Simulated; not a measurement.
# CsNb2: from a guess to a relaxed structure

The task: take a trial cell of CsNb2 to zero force and stress.

Method: DFT PBE, scalar-relativistic, plane waves, PAW.

**1. The structure to begin with**

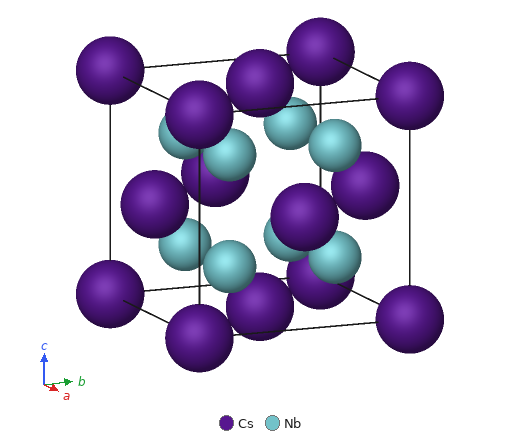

The starting structure, seen slightly off an axis (caesium purple, niobium teal). Atoms on the faces are drawn again on the opposite ones. The cell drawn here is the conventional one.

Structure file:

```cif
data_structure
_symmetry_space_group_name_H-M 'P 1'
_symmetry_Int_Tables_number 1
_cell_length_a 5.1080
_cell_length_b 5.1080
_cell_length_c 5.1080
_cell_angle_alpha 60.000
_cell_angle_beta 60.000
_cell_angle_gamma 60.000
_cell_volume 94.24
loop_
_atom_site_label
_atom_site_type_symbol
_atom_site_fract_x
_atom_site_fract_y
_atom_site_fract_z
_atom_site_occupancy
Cs1 Cs 0.00000 0.00000 0.00000 1
Nb1 Nb 0.25000 0.25000 0.25000 1
Nb2 Nb 0.75000 0.75000 0.75000 1
```

A structure generator made this guess: species swapped into a database cell of Al2Pd (Fm-3m, No. 225), with Nb on the Al sites and Cs on the Pd sites. Its size is a rough estimate.

**2. A first look at the guess**

input.yaml

```yaml
crystal:
  lattice:
    - [0.0, 3.61188207, 3.61188207]
    - [3.61188207, 0.0, 3.61188207]
    - [3.61188207, 3.61188207, 0.0]
  atoms:
    - { symbol: Cs, position: [0.0, 0.0, 0.0] }
    - { symbol: Nb, position: [0.25, 0.25, 0.25] }
    - { symbol: Nb, position: [0.75, 0.75, 0.75] }
basis:
  ecutwfc: 420
kpoints:
  mp_grid: { grid: [4, 4, 4] }
hamiltonian:
  xc: pbe
scf:
  occupations: { method: gaussian, width: 0.1 }
  lower_state_search: "off"
output:
  forces: true
  stress: true
  eigenvalues: true
```

Command:

```bash
> dft run input.yaml --threads 1 --pin off --max-ram 2048MiB --backend cpu --events-out ev --progress --plain --runs-dir out
```

Standard output, cut to the lines that bear on the results:

```text
Warning: RAYON_NUM_THREADS=1 ignored (pool sized by the plan → 1); use --threads N
[...]
Pseudopotentials: kind: paw
Pseudopotential: Cs, paw, valence charge 9, recommended cutoff 420 eV (normal), Cs.paw
Pseudopotential: Nb, paw, valence charge 13, recommended cutoff 420 eV (normal), Nb.paw
Functional definition: PBE
[...]
Crystal: 3 atoms, lattice volume = 94.239 Å³
Basis set: ecut = 420 eV, 1837 PW (Γ), exchange–correlation on 72×72×72 points (8 copies of the dense FFT grid, shifted against one another)
Bands: 22, of which v1, the nominal top of the filled ones, is band 18 counted from 1 (17 counted from 0)
Symmetry: 48 space group operations
Space group: Fm-3m (ITA 225), of the structure as read, at distance tolerance 4.6e-5 Å
k-points: 8 of 64
[...]
SCF iter   1: F=—  HF=-14766.311639 eV  |F-HF|=—  |Δ(HF+E_count)|=         —  Δρ=8.31e-3  dr2=8.69e-2  ethr=1.77e-3  ⟨swp⟩=5.2  Hψ=800  notcnv=0
[...]
SCF iter   7: F=-14766.296619 eV  HF=-14766.296619 eV  |F-HF|=7.51e-8  |Δ(HF+E_count)|=   5.82e-7  Δρ=6.81e-6  dr2=4.63e-8  ethr=2.86e-10  ⟨swp⟩=3.5  Hψ=770  notcnv=0
[...]
SCF converged after 7 iterations
Free energy (F): -14766.296619 eV
[...]
E sigma→0 (E₀):  -14766.281820 eV
Entropy (-TS):   -0.029599 eV (-9.866 meV/atom)
Fermi energy:    9.781765 eV
[...]
--- Forces (eV/Å), atoms counted from 1 ---
  atom   1  Cs    -0.00000000    -0.00000000     0.00000000
  atom   2  Nb     0.00000000    -0.00000000    -0.00000000
  atom   3  Nb     0.00000000    -0.00000000     0.00000000
[...]
--- Stress (GPa, compression-positive) ---
       -9.385555       0.000000      -0.000000
        0.000000      -9.385555      -0.000000
       -0.000000       0.000000      -9.385555
  P = ⅓ Tr σ = -9.3856 GPa (-93.856 kbar)
--- Band table (eV; the first three rows and the last of 8) ---
  k-point 0: bands = ["-45.5459", "-45.5299", "-21.6245", "-21.6245", "-21.6245", "-21.5510", "-21.5510", "-21.5510", "-12.4806", "0.2991", "0.2991", "0.2991", "6.7142", "8.0360", "8.0360", "10.2221", "10.2221", "10.2221", "10.5452", "10.5452", "10.5452", "11.9695"]
[...]
```

Run time: 1.5 s. Hardware: 1 thread of Arm Neoverse V1, shared host; peak memory 0.33 GiB.

From the probe: pressure -9.4 GPa, largest force 0.00 eV/Å, gap on this mesh none (metal). A guess like this is first relaxed loosely on the coarse mesh.

**3. Rough relaxation on the coarse mesh**

input.yaml: that of step 2 with these lines changed.

```diff
@@ -22 +22,6 @@
   eigenvalues: true
+relax:
+  adjacent_minimum: "off"
+  f_tol: 0.04
+  max_steps: 70
+  cell: { stress_tol: 0.4 }
```

Command:

```bash
> dft run input.yaml --threads 1 --pin off --max-ram 2048MiB --backend cpu --events-out ev --progress --plain --runs-dir out
```

Standard output:

```text
Warning: RAYON_NUM_THREADS=1 ignored (pool sized by the plan → 1); use --threads N
Engine: dft, aarch64-unknown-linux-gnu
[... 4 set-up lines as earlier in the session ...]
  parameter kappa = 0.804
  parameter beta = 0.06672455060314922
  exchange = pbe_x(kappa = kappa, mu = beta*pi^2/3)
  correlation = pbe_c(beta = beta)
Crystal: 3 atoms, lattice volume = 94.239 Å³
Basis set: ecut = 420 eV, 1837 PW (Γ), exchange–correlation on 72×72×72 points (8 copies of the dense FFT grid, shifted against one another)
Bands: 22, of which v1, the nominal top of the filled ones, is band 18 counted from 1 (17 counted from 0)
[... 2 set-up lines as earlier in the session ...]
k-points: 8 of 64
Non-local potential: Cs, projectors of the file, l = 0: 3, l = 1: 2, l = 2: 2, l = 3: 2
Non-local potential: Nb, projectors of the file, l = 0: 3, l = 1: 2, l = 2: 2, l = 3: 1
PAW form: soft (Blöchl's): semilocal exchange-correlation on the pseudo side does not see the compensation charge
PAW one-centre angular grid: Cs, 194 points (default); XC on 64 Gauss nodes
PAW one-centre angular grid: Nb, 590 points (default); XC on 64 Gauss nodes
Initial density: superposition of atomic densities (neutral atoms: chi_scale 0, normalization atom), corrected by the library's trained network
Initial wavefunctions: pseudopotential atomic-orbital guess
Functional: x = pbe(κ = 0.804, μ = 0.2195149727645171), c = pbe(β = 0.06672455060314922)
SCF iter   1: F=—  HF=-14766.311639 eV  |F-HF|=—  |Δ(HF+E_count)|=         —  Δρ=8.31e-3  dr2=8.69e-2  ethr=1.77e-3  ⟨swp⟩=5.2  Hψ=800  notcnv=0
preconditioner: auto → Kerker (q_TF=auto, 2.313 Å⁻¹)  [metal: Δε(μ)=0.038 eV  Ē_g=4.739 eV  σ=0.100 eV  W_gap=0.21  n_scr=14 (ndim 8)  ℏωp=15.8 eV  f_vac=0.006  D(μ)=6.31/eV (n_scr^D=64)]
SCF iter   2: F=—  HF=-14766.302888 eV  |F-HF|=—  |Δ(HF+E_count)|=   8.75e-3  Δρ=4.73e-3  dr2=3.27e-2  ethr=2.48e-4  ⟨swp⟩=1.1  Hψ=248  notcnv=0
SCF iter   3: F=—  HF=-14766.297135 eV  |F-HF|=—  |Δ(HF+E_count)|=   5.75e-3  Δρ=8.82e-4  dr2=1.83e-3  ethr=9.35e-5  ⟨swp⟩=2.0  Hψ=239  notcnv=0
SCF iter   4: F=—  HF=-14766.296656 eV  |F-HF|=—  |Δ(HF+E_count)|=   4.79e-4  Δρ=2.67e-4  dr2=1.80e-4  ethr=5.23e-6  ⟨swp⟩=2.0  Hψ=228  notcnv=0
SCF iter   5: F=—  HF=-14766.296616 eV  |F-HF|=—  |Δ(HF+E_count)|=   3.99e-5  Δρ=9.58e-5  dr2=1.99e-5  ethr=5.15e-7  ⟨swp⟩=2.0  Hψ=245  notcnv=0
SCF iter   6: F=—  HF=-14766.296618 eV  |F-HF|=—  |Δ(HF+E_count)|=   2.13e-6  Δρ=3.52e-5  dr2=1.28e-6  ethr=5.67e-8  ⟨swp⟩=2.0  Hψ=232  notcnv=0
SCF iter   7: F=-14766.296619 eV  HF=-14766.296619 eV  |F-HF|=7.51e-8  |Δ(HF+E_count)|=   5.82e-7  Δρ=6.81e-6  dr2=4.63e-8  ethr=2.86e-10  ⟨swp⟩=3.5  Hψ=770  notcnv=0
SCF 1 converged in 7 iterations: F = -14766.296619 eV  dr2 = 4.63e-8
relax step   1: F+E_penalty+E_count = -14766.29661900 eV  Δ(F+E_penalty+E_count) = +0.000e0 eV  max|allowed force component| = 2.313e-17 eV/Å  Δτ_max = 0.0000 Å  P = -9.386 GPa  Ω = 94.239 Å³  (7 SCF iters, dr2 threshold 1.00e-7 eV, accepted)
Crystal: 3 atoms, lattice volume = 81.118 Å³
Basis set: ecut = 420 eV, 1591 PW (Γ), exchange–correlation on 72×72×72 points (8 copies of the dense FFT grid, shifted against one another)
Initial density: handed on by an earlier stage of this run
Initial wavefunctions: those handed on with the density
iter 1 solved again at ethr=1.54e-4 eV; its pass at ethr=3.10e-3 eV (dr2=5.37e-2 eV) is discarded
SCF iter   1: F=—  HF=-14767.009539 eV  |F-HF|=—  |Δ(HF+E_count)|=         —  Δρ=7.47e-3  dr2=5.32e-2  ethr=1.54e-4  ⟨swp⟩=1.0  Hψ=1022  notcnv=0
preconditioner: auto → none  [insulator: Δε(μ)=0.135 eV  Ē_g=4.973 eV  σ=0.100 eV  W_gap=0.55  n_scr=14 (ndim 8)  ℏωp=17.0 eV  f_vac=0.000  D(μ)=5.15/eV (n_scr^D=58)  ε∞_Penn≈12.7]
SCF iter   2: F=—  HF=-14766.994013 eV  |F-HF|=—  |Δ(HF+E_count)|=   1.55e-2  Δρ=2.76e-3  dr2=4.82e-3  ethr=1.52e-4  ⟨swp⟩=2.0  Hψ=244  notcnv=0
SCF iter   3: F=—  HF=-14766.993233 eV  |F-HF|=—  |Δ(HF+E_count)|=   7.80e-4  Δρ=7.76e-4  dr2=2.94e-4  ethr=1.38e-5  ⟨swp⟩=2.8  Hψ=253  notcnv=0
SCF iter   4: F=—  HF=-14766.993233 eV  |F-HF|=—  |Δ(HF+E_count)|=   3.38e-8  Δρ=1.50e-4  dr2=2.03e-5  ethr=8.40e-7  ⟨swp⟩=2.0  Hψ=253  notcnv=0
SCF iter   5: F=—  HF=-14766.993230 eV  |F-HF|=—  |Δ(HF+E_count)|=   2.25e-6  Δρ=4.35e-5  dr2=4.87e-7  ethr=5.80e-8  ⟨swp⟩=2.9  Hψ=317  notcnv=0
SCF iter   6: F=-14766.993231 eV  HF=-14766.993231 eV  |F-HF|=3.15e-10  |Δ(HF+E_count)|=   3.25e-7  Δρ=2.60e-6  dr2=2.74e-9  ethr=8.57e-10  ⟨swp⟩=5.2  Hψ=725  notcnv=0
SCF 2 converged in 6 iterations: F = -14766.993231 eV  dr2 = 2.74e-9
relax step   2: F+E_penalty+E_count = -14766.99323071 eV  Δ(F+E_penalty+E_count) = -6.966e-1 eV  max|allowed force component| = 2.698e-17 eV/Å  Δτ_max = 0.0000 Å  P = -7.357 GPa  Ω = 81.118 Å³  energy of the carried Pulay correction = +7.674e-4 eV  (6 SCF iters, dr2 threshold 3.00e-7 eV, accepted)
Crystal: 3 atoms, lattice volume = 69.274 Å³
Basis set: ecut = 420 eV, 1363 PW (Γ), exchange–correlation on 72×72×72 points (8 copies of the dense FFT grid, shifted against one another)
iter 1 solved again at ethr=1.85e-4 eV; its pass at ethr=3.10e-3 eV (dr2=6.47e-2 eV) is discarded
SCF iter   1: F=—  HF=-14767.366393 eV  |F-HF|=—  |Δ(HF+E_count)|=         —  Δρ=8.68e-3  dr2=6.47e-2  ethr=1.85e-4  ⟨swp⟩=1.2  Hψ=1042  notcnv=0
preconditioner: auto → none  [insulator: Δε(μ)=0.325 eV  Ē_g=5.572 eV  σ=0.100 eV  W_gap=0.51  n_scr=14 (ndim 8)  ℏωp=18.4 eV  f_vac=0.000  D(μ)=1.97/eV (n_scr^D=14)  ε∞_Penn≈11.9]
SCF iter   2: F=—  HF=-14767.347397 eV  |F-HF|=—  |Δ(HF+E_count)|=   1.90e-2  Δρ=3.10e-3  dr2=5.28e-3  ethr=1.85e-4  ⟨swp⟩=2.0  Hψ=268  notcnv=0
SCF iter   3: F=—  HF=-14767.345993 eV  |F-HF|=—  |Δ(HF+E_count)|=   1.40e-3  Δρ=1.02e-3  dr2=5.72e-4  ethr=1.51e-5  ⟨swp⟩=2.2  Hψ=243  notcnv=0
SCF iter   4: F=—  HF=-14767.345859 eV  |F-HF|=—  |Δ(HF+E_count)|=   1.34e-4  Δρ=1.52e-4  dr2=1.19e-5  ethr=1.63e-6  ⟨swp⟩=2.1  Hψ=255  notcnv=0
SCF iter   5: F=—  HF=-14767.345854 eV  |F-HF|=—  |Δ(HF+E_count)|=   5.05e-6  Δρ=4.35e-5  dr2=4.44e-7  ethr=3.41e-8  ⟨swp⟩=2.5  Hψ=282  notcnv=0
SCF iter   6: F=-14767.345854 eV  HF=-14767.345854 eV  |F-HF|=1.85e-9  |Δ(HF+E_count)|=   1.55e-7  Δρ=3.87e-6  dr2=2.68e-9  ethr=8.57e-10  ⟨swp⟩=5.2  Hψ=754  notcnv=0
SCF 3 converged in 6 iterations: F = -14767.345854 eV  dr2 = 2.68e-9
relax step   3: F+E_penalty+E_count = -14767.34585407 eV  Δ(F+E_penalty+E_count) = -3.526e-1 eV  max|allowed force component| = 4.163e-17 eV/Å  Δτ_max = 0.0000 Å  P = +0.099 GPa  Ω = 69.274 Å³  energy of the carried Pulay correction = +1.566e-3 eV  (6 SCF iters, dr2 threshold 3.00e-7 eV, accepted)
Basis set: ecut = 420 eV, 1363 PW (Γ), exchange–correlation on 64×64×64 points (8 copies of the dense FFT grid, shifted against one another)
Initial wavefunctions: pseudopotential atomic-orbital guess (no wavefunctions were taken with the density)
iter 1 solved again at ethr=1.06e-7 eV; its pass at ethr=3.10e-3 eV (dr2=3.73e-5 eV) is discarded
SCF iter   1: F=—  HF=-14767.344758 eV  |F-HF|=—  |Δ(HF+E_count)|=         —  Δρ=2.33e-4  dr2=4.16e-6  ethr=1.06e-7  ⟨swp⟩=3.1  Hψ=1310  notcnv=0
preconditioner: auto → none  [insulator: Δε(μ)=0.338 eV  Ē_g=5.628 eV  σ=0.100 eV  W_gap=0.50  n_scr=14 (ndim 8)  ℏωp=18.4 eV  f_vac=0.000  D(μ)=1.95/eV (n_scr^D=14)  ε∞_Penn≈11.7]
SCF iter   2: F=—  HF=-14767.344761 eV  |F-HF|=—  |Δ(HF+E_count)|=   2.54e-6  Δρ=1.14e-4  dr2=9.05e-7  ethr=1.19e-8  ⟨swp⟩=2.0  Hψ=315  notcnv=0
SCF iter   3: F=—  HF=-14767.344764 eV  |F-HF|=—  |Δ(HF+E_count)|=   2.82e-6  Δρ=9.34e-6  dr2=3.99e-8  ethr=2.59e-9  ⟨swp⟩=3.0  Hψ=315  notcnv=0
iter 4 did not close the SCF: its close was put off for the readings that it lacked (scf_convergence_deferred on its scf_iter line)
SCF iter   4: F=-14767.344764 eV  HF=-14767.344764 eV  |F-HF|=1.03e-9  |Δ(HF+E_count)|=   4.27e-9  Δρ=3.06e-6  dr2=1.77e-9  ethr=1.14e-10  ⟨swp⟩=3.0  Hψ=314  notcnv=0
iter 5 did not close the SCF: its close was put off for the readings that it lacked (scf_convergence_deferred on its scf_iter line)
SCF iter   5: F=-14767.344764 eV  HF=-14767.344764 eV  |F-HF|=3.64e-11  |Δ(HF+E_count)|=   1.54e-9  Δρ=5.99e-7  dr2=7.96e-11  ethr=5.06e-12  ⟨swp⟩=2.2  Hψ=256  notcnv=0
SCF iter   6: F=-14767.344764 eV  HF=-14767.344764 eV  |F-HF|=1.82e-12  |Δ(HF+E_count)|=  5.46e-11  Δρ=7.67e-8  dr2=1.72e-12  ethr=1.00e-12  ⟨swp⟩=2.0  Hψ=525  notcnv=0
SCF 4 converged in 6 iterations: F = -14767.344764 eV  dr2 = 1.72e-12
relax step   4: F+E_penalty+E_count = -14767.34476367 eV  Δ(F+E_penalty+E_count) = +1.090e-3 eV  max|allowed force component| = 4.472e-17 eV/Å  Δτ_max = 0.0000 Å  P = +0.093 GPa  Ω = 69.274 Å³  stress off target by 9.27e-2 GPa  SCF on the basis re-selected at this cell (its energy is not comparable with the rows above)  (6 SCF iters)
basis re-selected at this cell: Δ(F+E_penalty+E_count) = +1.090e-3 eV, ΔP = -0.006 GPa vs the last step (what re-selecting the basis moved, of the pressure what is left beyond the Pulay correction that the steps carried, after the strain that the cell walked since its last selection, with what the two solves' SCF thresholds leave and, on support functions, any second-order correction that the steps lacked; it is no measure of the basis error at this ecutwfc). The dense FFT grid was sized anew with the basis: this SCF ran on 32×32×32 points, the steps before it on 36×36×36, so part of this shift can come from that change (see relax.cell in the input reference). This SCF's stress stands 9.27e-2 GPa from its target on what of the cell is left free (relax.cell.stress_tol is 4.00e-1 GPa) and its largest allowed force component is 4.47e-17 eV/Å (relax.f_tol is 4.00e-2 eV/Å): within both
SCF converged after 6 iterations
Free energy (F): -14767.344764 eV
Harris-Foulkes:  -14767.344764 eV  (|F-HF|=1.82e-12)
Internal energy: -14767.335024 eV  (E = F + TS)
E sigma→0 (E₀):  -14767.339894 eV
Entropy (-TS):   -0.009740 eV (-3.247 meV/atom)
Fermi energy:    14.506739 eV
--- Per-component energies (eV) ---
  E_band       = -209.578315
  E_kinetic    = 939.315250
  E_local      = -1964.693194  (includes V_loc(G=0)·N_el)
  E_nonlocal   = 277.051705
  E_hartree    = 664.843918
  E_xc         = -525.655695
  E_vxc        = -553.760841  (∫ρ·V_xc dr)
  E_paw        = -11215.414213  (= ΣΔE_a)
  E_vpaw       = -237.179106  (= ΣTr[D̂ρ^β])
  E_aug_tail   = 0.000014  (compensation charges beyond the density's cutoff)
  E_ewald      = -2942.782808
  E_smearing   = -0.009740  (= −TS)
  E_closure    = 0.000000  (closes the sum)
  Σ components = -14767.344764   (vs F -14767.344764, Δ=0.00e0)
--- Forces (eV/Å), atoms counted from 1 ---
  atom   1  Cs     0.00000000    -0.00000000     0.00000000
  atom   2  Nb     0.00000000     0.00000000     0.00000000
  atom   3  Nb    -0.00000000    -0.00000000    -0.00000000
  max |Σ_I F_I| component: 1.85e-17 eV/Å
--- Stress (GPa, compression-positive) ---
        0.092680       0.000000       0.000000
        0.000000       0.092680       0.000000
        0.000000       0.000000       0.092680
  P = ⅓ Tr σ = 0.0927 GPa (0.927 kbar)
--- Band table (eV; the first three rows and the last of 8) ---
  k-point 0: bands = ["-40.4930", "-40.4226", "-16.7183", "-16.7183", "-16.7183", "-16.4964", "-16.4964", "-16.4964", "-8.4992", "4.0218", "4.0218", "4.0218", "11.4372", "11.6354", "11.6354", "15.4836", "15.4836", "15.4836", "15.5298", "15.5298", "15.5298", "17.8622"]
  k-point 1: bands = ["-40.4824", "-40.4325", "-16.7025", "-16.6887", "-16.6887", "-16.5536", "-16.5314", "-16.5314", "-8.4013", "3.9039", "4.1147", "4.1147", "12.0836", "12.0836", "12.5636", "13.9843", "14.3993", "14.3993", "15.5487", "15.7403", "15.7403", "16.5085"]
  k-point 2: bands = ["-40.4571", "-40.4570", "-16.6769", "-16.6205", "-16.6205", "-16.6194", "-16.6051", "-16.6051", "-8.3056", "3.8408", "4.2109", "4.2109", "13.0102", "13.0102", "13.1463", "13.3707", "13.8351", "13.8351", "14.2221", "14.2221", "15.3362", "16.8966"]
  k-point 7: bands = ["-40.4568", "-40.4568", "-16.8478", "-16.7873", "-16.6178", "-16.6178", "-16.4498", "-16.4462", "-8.2502", "3.9639", "3.9639", "4.3757", "11.8261", "12.3814", "12.3814", "14.1209", "14.1209", "14.1804", "14.5059", "15.5877", "16.4173", "16.4173"]
--- Relaxed structure (3 steps of the walk, 3 accepted, 1 SCFs on fresh bases) ---
  F+E_penalty+E_count = -14767.34476367 eV   max|allowed force component| = 4.472e-17 eV/Å   (the final SCF, on the basis selected at the relaxed cell)
  cell:  # Å, volume = 69.2743 Å³
    - [-1.0994857464732514e-33, 3.259723568175, 3.259723568175]
    - [3.259723568175, -6.504560860743277e-34, 3.259723568175]
    - [3.259723568175, 3.259723568175, -6.59213756755867e-34]
  atoms:
    - { symbol: Cs, position: [1.24834719883146e-34, -1.2594559614462006e-34, -8.289914101250075e-35] }
    - { symbol: Nb, position: [0.25, 0.25, 0.25] }
    - { symbol: Nb, position: [0.7500000000000001, 0.7500000000000001, 0.7500000000000001] }
```

It took 6.4 s on 1 thread of Arm Neoverse V1, shared host; peak memory 0.34 GiB.

Relaxation path:

| step | E - E(step 1) (eV/cell) | largest force component (eV/Å) | pressure (GPa) | volume (Å³) |
| --- | --- | --- | --- | --- |
| 1 | 0.0000 | 0.0000 | -9.39 | 94.24 |
| 2 | -0.6966 | 0.0000 | -7.36 | 81.12 |
| 3 | -1.0492 | 0.0000 | 0.10 | 69.27 |
| 4 | -1.0481 | 0.0000 | 0.09 | 69.27 |

Step 1 is the start. Step 4 repeats the geometry before it on a plane-wave basis chosen anew for that cell, so its energy need not be comparable with the rows above.

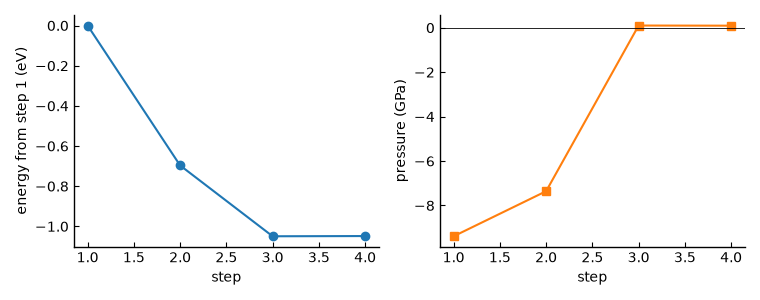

Energy and pressure along the relaxation.

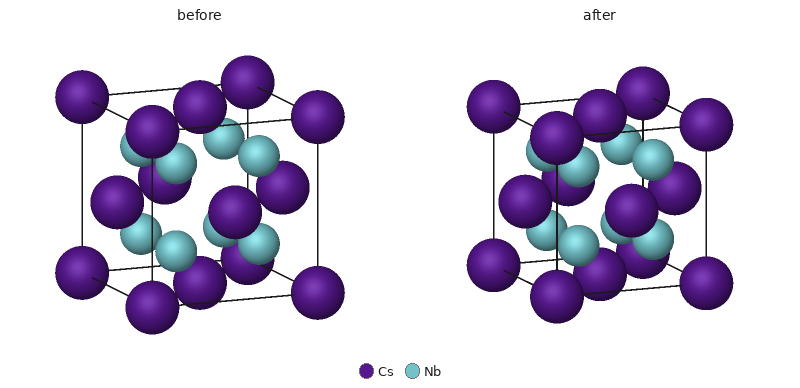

Before and after, at one scale.

Lengths and angles in the start's conventional setting:

|  | before | after | change |
| --- | --- | --- | --- |
| a (Å) | 7.224 | 6.519 | -9.8 % |
| b (Å) | 7.224 | 6.519 | -9.8 % |
| c (Å) | 7.224 | 6.519 | -9.8 % |
| volume (Å³/atom) | 31.41 | 23.09 | -26.5 % |
| shortest distance (Å) | 3.128 | 2.823 | -9.8 % |
| space group (0.01 Å) | Fm-3m | Fm-3m | same |

The run keeps the 48 symmetry operations of the start, so it could not have lowered the symmetry.

(Part 1 of 2 ends here.)
